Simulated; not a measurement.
Geometry relaxation of Mg$_{8}$O$_{9}$ (part 3 of 3)

Continued. System: Mg$_{8}$O$_{9}$ (defect cell, 17 atoms in the cell). Method: DFT LDA, scalar-relativistic, plane waves, PAW, PAW set soft_1, spin-polarised; cutoff 420 eV, 2×2×2 k-mesh, Gaussian smearing of 0.02 eV, collinear spins. The structure derives from an entry of the Crystallography Open Database. It belongs to a series of runs on one base structure; here: end point B relaxed.

Geometry of the input (Å; fractional positions):
```
0.0000  4.2100  4.2100
4.2100  0.0000  4.2100
4.2100  4.2100  0.0000
Mg 0.0000  0.0000  0.0000
O  0.2500  0.2500  0.2500
Mg 0.0000  -0.0000  0.5000
O  0.2500  0.2500  0.7500
Mg 0.0000  0.5000  -0.0000
O  0.2500  0.7500  0.2500
Mg 0.0000  0.5000  0.5000
O  0.2500  0.7500  0.7500
Mg 0.5000  0.0000  -0.0000
O  0.7500  0.2500  0.2500
Mg 0.5000  0.0000  0.5000
O  0.7500  0.2500  0.7500
Mg 0.5000  0.5000  -0.0000
O  0.7500  0.7500  0.2500
Mg 0.5000  0.5000  0.5000
O  0.7500  0.7500  0.7500
O  1.1306  1.1168  0.6441
```

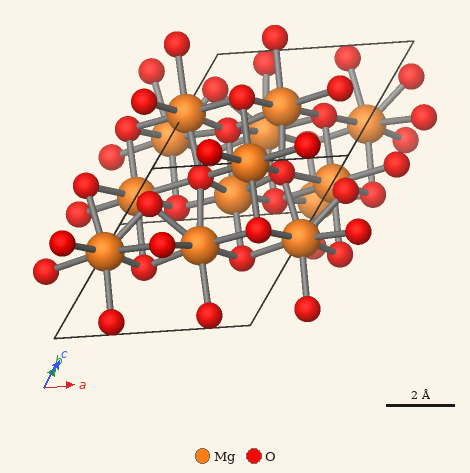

Fig. 1: The geometry at step 4 of the log (ball-and-stick view of the cell of the calculation, seen at an oblique angle; bonded neighbours outside the cell are drawn too).

### Log, continued
```
--- Per-component energies (eV) ---
  E_band       = -2294.400666
  E_kinetic    = 2123.321812
  E_local      = -13677.318810  (includes V_loc(G=0)·N_el)
  E_nonlocal   = 2053.259485
  E_hartree    = 4532.783637
  E_xc         = -867.663981
  E_vxc        = -1119.160744  (∫ρ·V_xc dr)
  E_paw        = -3599.323222  (= ΣΔE_a)
  E_vpaw       = -740.075704  (= ΣTr[D̂ρ^β])
  E_aug_tail   = 0.006066  (compensation charges beyond the density's cutoff)
  E_ewald      = -10794.742291
  E_core_change = 2.076128  (= ΣΔE_core)
  E_smearing   = -0.000000  (= −TS)
  E_closure    = 0.000000  (closes the sum)
  Σ components = -20227.601176   (vs F -20227.601176, Δ=0.00e0)
--- Forces (eV/Å), atoms counted from 1 ---
  atom   1  Mg    -0.00428071    -0.00353417     0.00378252
  atom   2  O     -0.01136424    -0.01169257     0.01222084
  atom   3  Mg    -0.00195081    -0.00254314     0.00266733
  atom   4  O      0.00325474     0.00532939     0.00056416
  atom   5  Mg     0.00118440     0.00735667    -0.00196679
  atom   6  O      0.00308791    -0.00643882    -0.00288144
  atom   7  Mg    -0.00371559    -0.00215554     0.00202046
  atom   8  O      0.00239736     0.00470925    -0.00199808
  atom   9  Mg     0.00782251     0.00264179    -0.00240339
  atom  10  O     -0.00658191     0.00231473    -0.00217887
  atom  11  Mg    -0.00093669    -0.00421810     0.00148566
  atom  12  O      0.00192016     0.00422246    -0.00130955
  atom  13  Mg     0.00155377     0.00250744    -0.00764317
  atom  14  O      0.00205280     0.00188228     0.00737269
  atom  15  Mg    -0.00150152    -0.00164024     0.00114808
  atom  16  O     -0.00267051    -0.00154624     0.00378828
  atom  17  O      0.00977160     0.00284622    -0.01467395
  max |Σ_I F_I| component: 4.33e-5 eV/Å
--- Relaxed structure (7 steps of the walk, 7 accepted, 0 SCFs on fresh bases) ---
  F+E_penalty+E_count = -20227.60117584 eV   max|allowed force component| = 1.467e-2 eV/Å
  atoms:
    - { symbol: Mg, position: [-0.025440077890194035, -0.026150886450369032, 0.07822099645589839] }
    - { symbol: O, position: [0.25963955321862964, 0.2588630082513431, 0.2230661921916604] }
    - { symbol: Mg, position: [0.004073841723259374, 0.003199036235983787, 0.5027099621687328] }
    - { symbol: O, position: [0.2818871527719321, 0.28126487635435626, 0.7376672854864136] }
    - { symbol: Mg, position: [0.00906744074130153, 0.5003525007797295, -0.009291525779031778] }
    - { symbol: O, position: [0.25568463506681893, 0.7504917648939406, 0.24378163188478563] }
    - { symbol: Mg, position: [0.004038471116364711, 0.4905949578100093, 0.5026770799209185] }
    - { symbol: O, position: [0.2818466108645968, 0.6997260205673339, 0.7376339979274795] }
    - { symbol: Mg, position: [0.5010926748650512, 0.008395891947867273, -0.009401048846875093] }
    - { symbol: O, position: [0.7512479372589376, 0.2548944232792411, 0.2438306595162979] }
    - { symbol: Mg, position: [0.49157671326729224, 0.0031825918350783244, 0.5025259214958624] }
    - { symbol: O, position: [0.7006828976648982, 0.2810503690652762, 0.7376457627682893] }
    - { symbol: Mg, position: [0.5010749669394902, 0.5003727287462164, -0.009405583223191183] }
    - { symbol: O, position: [0.7512585273264887, 0.7504834634600475, 0.24383911259017488] }
    - { symbol: Mg, position: [0.5121654953582921, 0.5113276832627698, 0.46565852776514427] }
    - { symbol: O, position: [0.7535776443250285, 0.7528736585509207, 0.7411141255285035] }
    - { symbol: O, position: [1.097102295381812, 1.0958930114102552, 0.7117916721489375] }
```

### Trajectory as extended XYZ (Å, eV, eV/Å), 7 frames, from step=1 to step=7
```
17
Lattice="0.0000 4.2100 4.2100 4.2100 0.0000 4.2100 4.2100 4.2100 0.0000" Properties=species:S:1:pos:R:3:forces:R:3 step=1 energy=-20224.04145
Mg    0.0000    0.0000    0.0000    2.2780   1.9259  -2.4286
O     2.1050    2.1050    2.1050   -3.4826  -3.8421   3.3531
Mg    2.1050    2.1050    0.0000   -0.7033  -0.8989  -0.4570
O     4.2100    4.2100    2.1050    3.7134   3.5889   4.2157
Mg    2.1050    0.0000    2.1050    0.1499   0.2246  -0.1067
O     4.2100    2.1050    4.2100   -0.0058   0.0082   0.0034
Mg    4.2100    2.1050    2.1050    0.6316  -1.2085   0.9208
O     6.3150    4.2100    4.2100   -3.9365   3.2515  -3.4136
Mg    0.0000    2.1050    2.1050    0.2382   0.1163   0.0676
O     2.1050    4.2100    4.2100    0.0086  -0.0091   0.0025
Mg    2.1050    4.2100    2.1050   -1.7366   1.0091   1.6435
O     4.2100    6.3150    4.2100    3.0622  -3.9866  -3.1057
Mg    2.1050    2.1050    4.2100   -0.0758   0.0637  -0.2417
O     4.2100    4.2100    6.3150   -0.0038  -0.0080  -0.0111
Mg    4.2100    4.2100    4.2100   -0.1157   0.0425   0.1619
O     6.3150    6.3150    6.3150    0.0027  -0.0004  -0.0042
O     7.4133    7.4712    9.4615   -0.0243  -0.2766  -0.6003
17
Lattice="0.0000 4.2100 4.2100 4.2100 0.0000 4.2100 4.2100 4.2100 0.0000" Properties=species:S:1:pos:R:3:forces:R:3 step=2 energy=-20226.43885
Mg    0.0271    0.0185   -0.0301    1.6134   1.4176  -1.6722
O     2.0242    2.0171    2.1829   -1.3399  -1.5405   1.2951
Mg    2.1080    2.1036    0.0112   -0.4576  -0.5663  -0.2839
O     4.2797    4.2822    2.1789    1.7105   1.6028   2.1362
Mg    2.1269   -0.0219    2.0848   -0.3210   0.4675   0.2986
O     4.2169    2.1061    4.2039   -0.0845  -0.0027   0.0632
Mg    4.1998    2.0995    2.1045    0.4244  -0.7582   0.6163
O     6.2415    4.2803    4.1424   -1.9434   1.3997  -1.5332
Mg   -0.0196    2.1270    2.0878    0.4689  -0.3815   0.3698
O     2.1089    4.2156    4.2083   -0.0429  -0.1077   0.0193
Mg    2.0903    4.2046    2.1181   -1.1406   0.7241   1.1085
O     4.2786    6.2334    4.1419    1.2212  -1.8431  -1.2516
Mg    2.1223    2.1252    4.2287   -0.3858  -0.3747  -0.4669
O     4.2116    4.2147    6.3105   -0.0272  -0.0952   0.0506
Mg    4.1884    4.1890    4.2329    0.2742   0.3418  -0.2819
O     6.3043    6.3058    6.3259    0.0952   0.0914  -0.0960
O     7.4244    7.4905    9.4490   -0.0649  -0.3748  -0.3720
17
Lattice="0.0000 4.2100 4.2100 4.2100 0.0000 4.2100 4.2100 4.2100 0.0000" Properties=species:S:1:pos:R:3:forces:R:3 step=3 energy=-20227.43068
Mg    0.1453    0.1324   -0.1444    0.1621   0.3175  -0.1716
O     2.0029    1.9850    2.2094    0.0146   0.1154  -0.0082
Mg    2.0955    2.0844    0.0265    0.1940   0.3111  -0.0319
O     4.3133    4.3176    2.2819    0.3045   0.1844   0.8271
Mg    2.0966   -0.0060    2.1131   -0.1674  -0.1097   0.2210
O     4.2102    2.1053    4.2114   -0.0200  -0.0700   0.0190
Mg    4.1805    2.0874    2.1142    0.0718   0.2616  -0.1774
O     6.1417    4.3174    4.1138   -0.8685   0.2181  -0.3764
Mg    0.0019    2.0918    2.1246   -0.1195  -0.1812   0.0883
O     2.1080    4.2007    4.2134   -0.0783  -0.0301   0.0174
Mg    2.0703    4.1901    2.1427    0.2444   0.1394  -0.2801
O     4.2914    6.1432    4.1359    0.2251  -0.6054  -0.2673
Mg    2.0882    2.0946    4.2109   -0.0810  -0.2267   0.1253
O     4.2082    4.2005    6.3139   -0.0242  -0.0363   0.0788
Mg    4.1654    4.1658    4.2547    0.1593   0.0378  -0.1057
O     6.3042    6.3057    6.3292   -0.0449  -0.0550   0.0490
O     7.5096    7.5754    9.3304    0.0283  -0.2704  -0.0069
17
Lattice="0.0000 4.2100 4.2100 4.2100 0.0000 4.2100 4.2100 4.2100 0.0000" Properties=species:S:1:pos:R:3:forces:R:3 step=4 energy=-20227.53473
Mg    0.2349    0.2331   -0.2324    0.4548   0.4409  -0.4307
O     2.0295    2.0287    2.1844    0.1575   0.1663  -0.1627
Mg    2.1516    2.1588    0.0258   -0.2562  -0.2970   0.0772
O     4.2852    4.2863    2.4011   -0.1254  -0.1688  -0.2384
Mg    2.0533   -0.0051    2.1626    0.2570   0.1081  -0.2957
O     4.1909    2.0864    4.2328   -0.0847   0.2907   0.0859
Mg    4.1856    2.1627    2.0563   -0.0774  -0.2867   0.2626
O     6.0181    4.2908    4.1354    0.2286  -0.1773   0.1308
Mg   -0.0053    2.0447    2.1620    0.1009   0.3126  -0.2100
O     2.0863    4.1924    4.2274    0.3123  -0.1108   0.1363
Mg    2.1459    4.1895    2.0652   -0.2240  -0.0849   0.2417
O     4.2761    6.0328    4.1485   -0.0438   0.1453   0.0428
Mg    2.0537    2.0453    4.2190    0.2033   0.3419  -0.1038
O     4.1949    4.1911    6.3364   -0.1286  -0.1038  -0.3041
Mg    4.0929    4.0907    4.3318   -0.1510  -0.0229   0.0990
O     6.3053    6.3059    6.3280   -0.0882  -0.0685   0.0881
O     7.6346    7.6570    9.1972   -0.5347  -0.4844   0.5805
17
Lattice="0.0000 4.2100 4.2100 4.2100 0.0000 4.2100 4.2100 4.2100 0.0000" Properties=species:S:1:pos:R:3:forces:R:3 step=5 energy=-20227.59692
Mg    0.2272    0.2306   -0.2256   -0.1948  -0.1930   0.2016
O     2.0293    2.0328    2.1828    0.0152   0.0155  -0.0153
Mg    2.1285    2.1320    0.0323    0.0645   0.0685   0.0110
O     4.2927    4.2955    2.3759   -0.0818  -0.0839  -0.0746
Mg    2.0668   -0.0021    2.1456   -0.0156   0.0170   0.0145
O     4.1858    2.1000    4.2360   -0.0054   0.0903   0.0078
Mg    4.1802    2.1325    2.0830   -0.0117   0.0685  -0.0657
O     6.0453    4.2959    4.1297    0.0792  -0.0813   0.0778
Mg   -0.0055    2.0689    2.1462    0.0190  -0.0053   0.0053
O     2.0963    4.1889    4.2370    0.0959  -0.0039   0.0005
Mg    2.1283    4.1832    2.0836    0.0691  -0.0125  -0.0701
O     4.2927    6.0496    4.1300   -0.0831   0.0772   0.0817
Mg    2.0667    2.0695    4.2176   -0.0108  -0.0103  -0.0170
O     4.1854    4.1894    6.3256   -0.0033  -0.0092  -0.0958
Mg    4.1093    4.1134    4.3124    0.0253   0.0186  -0.0243
O     6.2906    6.2926    6.3423   -0.0201  -0.0129   0.0175
O     7.6138    7.6184    9.2272    0.0590   0.0565  -0.0553
17
Lattice="0.0000 4.2100 4.2100 4.2100 0.0000 4.2100 4.2100 4.2100 0.0000" Properties=species:S:1:pos:R:3:forces:R:3 step=6 energy=-20227.60103
Mg    0.2195    0.2225   -0.2173    0.0061   0.0074  -0.0072
O     2.0274    2.0304    2.1845    0.0205   0.0214  -0.0195
Mg    2.1296    2.1333    0.0316   -0.0013  -0.0019  -0.0098
O     4.2902    4.2923    2.3693   -0.0002   0.0057   0.0248
Mg    2.0671   -0.0009    2.1450    0.0108  -0.0101  -0.0121
O     4.1861    2.1026    4.2358   -0.0004   0.0072   0.0009
Mg    4.1807    2.1331    2.0825    0.0078  -0.0013   0.0028
O     6.0529    4.2917    4.1319   -0.0228   0.0076   0.0017
Mg   -0.0039    2.0697    2.1455   -0.0111   0.0095  -0.0128
O     2.0996    4.1896    4.2354    0.0069  -0.0025   0.0027
Mg    2.1287    4.1843    2.0832   -0.0006   0.0079   0.0028
O     4.2883    6.0573    4.1332    0.0047  -0.0228  -0.0010
Mg    2.0663    2.0694    4.2158    0.0124   0.0104   0.0105
O     4.1866    4.1898    6.3226   -0.0025  -0.0029  -0.0081
Mg    4.1142    4.1176    4.3079   -0.0106  -0.0086   0.0078
O     6.2889    6.2917    6.3429    0.0038   0.0051  -0.0038
O     7.6110    7.6168    9.2318   -0.0233  -0.0315   0.0195
17
Lattice="0.0000 4.2100 4.2100 4.2100 0.0000 4.2100 4.2100 4.2100 0.0000" Properties=species:S:1:pos:R:3:forces:R:3 step=7 energy=-20227.60118
Mg    0.2192    0.2222   -0.2172   -0.0043  -0.0035   0.0038
O     2.0289    2.0322    2.1829   -0.0114  -0.0117   0.0122
Mg    2.1299    2.1336    0.0306   -0.0020  -0.0025   0.0027
O     4.2897    4.2923    2.3709    0.0033   0.0053   0.0006
Mg    2.0674   -0.0009    2.1447    0.0012   0.0074  -0.0020
O     4.1859    2.1028    4.2360    0.0031  -0.0064  -0.0029
Mg    4.1817    2.1333    2.0824   -0.0037  -0.0022   0.0020
O     6.0513    4.2920    4.1324    0.0024   0.0047  -0.0020
Mg   -0.0042    2.0700    2.1449    0.0078   0.0026  -0.0024
O     2.0996    4.1893    4.2359   -0.0066   0.0023  -0.0022
Mg    2.1290    4.1852    2.0829   -0.0009  -0.0042   0.0015
O     4.2887    6.0554    4.1331    0.0019   0.0042  -0.0013
Mg    2.0670    2.0699    4.2161    0.0016   0.0025  -0.0076
O     4.1861    4.1894    6.3223    0.0021   0.0019   0.0074
Mg    4.1131    4.1166    4.3089   -0.0015  -0.0016   0.0011
O     6.2897    6.2927    6.3422   -0.0027  -0.0015   0.0038
O     7.6104    7.6154    9.2325    0.0098   0.0028  -0.0147
```

### Key numbers

```csv
quantity,value
outcome,converged
electrons treated,134
free energy,−20227.6012 eV
Fermi energy,10.094 eV
net moment of the cell,2.00 μB
integrated absolute moment,2.10 μB
final volume,149.24 Å³
largest force (length of the vector) at the end,0.020 eV/Å
hardware,"2 threads of Arm Neoverse V1, 24 GiB of memory available, shared host"
wall time,30 s (CPU time 59 s)
peak memory,0.47 GiB
```

### Notes

Warnings of the run: the PAW datasets were made with another functional. The k-point mesh may be coarse for a cell of this size, so the results may not be converged.
